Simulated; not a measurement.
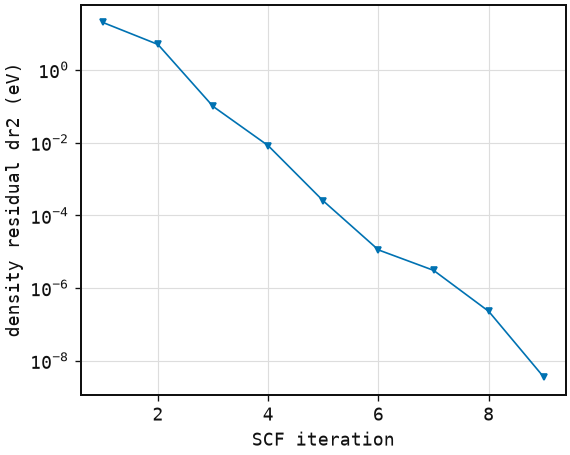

The plot shows the SCF iterations of a calculation: density residual dr2. The starting density is a sum of atomic densities corrected by a trained network.

CrSi$_{8}$Mo$_{3}$ (12 atoms in the cell), run with an electronic-structure code.

```
crystal:
  lattice:
    - [3.60773804, 0.0, 0.0]
    - [0.0, 3.60773804, 0.0]
    - [0.0, 0.0, 6.23751759]
  atoms:
    - { symbol: Cr, position: [0.0, 0.0, 0.5] }
    - { symbol: Si, position: [0.0, 0.5, 0.6615475082] }
    - { symbol: Si, position: [0.0, 0.0, 0.1702969976] }
    - { symbol: Si, position: [0.5, 0.5, 0.1657772643] }
    - { symbol: Si, position: [0.5, 0.0, 0.6615475082] }
    - { symbol: Si, position: [0.0, 0.5, 0.3384524918] }
    - { symbol: Si, position: [0.0, 0.0, 0.8297030024] }
    - { symbol: Si, position: [0.5, 0.5, 0.8342227357] }
    - { symbol: Si, position: [0.5, 0.0, 0.3384524918] }
    - { symbol: Mo, position: [0.0, 0.5, 0.0] }
    - { symbol: Mo, position: [0.5, 0.5, 0.5] }
    - { symbol: Mo, position: [0.5, 0.0, 0.0] }
basis:
  ecutwfc: 420
kpoints:
  mp_grid: { grid: [8, 8, 6] }
hamiltonian:
  xc: pbe
scf:
  occupations: { method: gaussian, width: 0.1 }
  max_iter: 80
output:
  forces: true
  eigenvalues: true
  stress: true
```

Run as:
```bash
dft run input.yaml --threads 1 --pin off --max-ram 2560MiB --backend cpu --events-out ev --progress --plain --runs-dir out
```

Question: Did the calculation converge?

Answer: The run converged; it took 9 iterations. The residual falls at every step.

Question: Is anything amiss with this input?

Answer: The input holds a fault (a lattice far too small). The SCF closed all the same, which doesn't make the results meaningful for the real system.

The run behind this (12 atoms in its input) needed 22 s on one thread of Intel Xeon at 2.7 GHz, with a peak memory of 0.53 GiB. The host was shared, so the time is rough. The program was a development build.
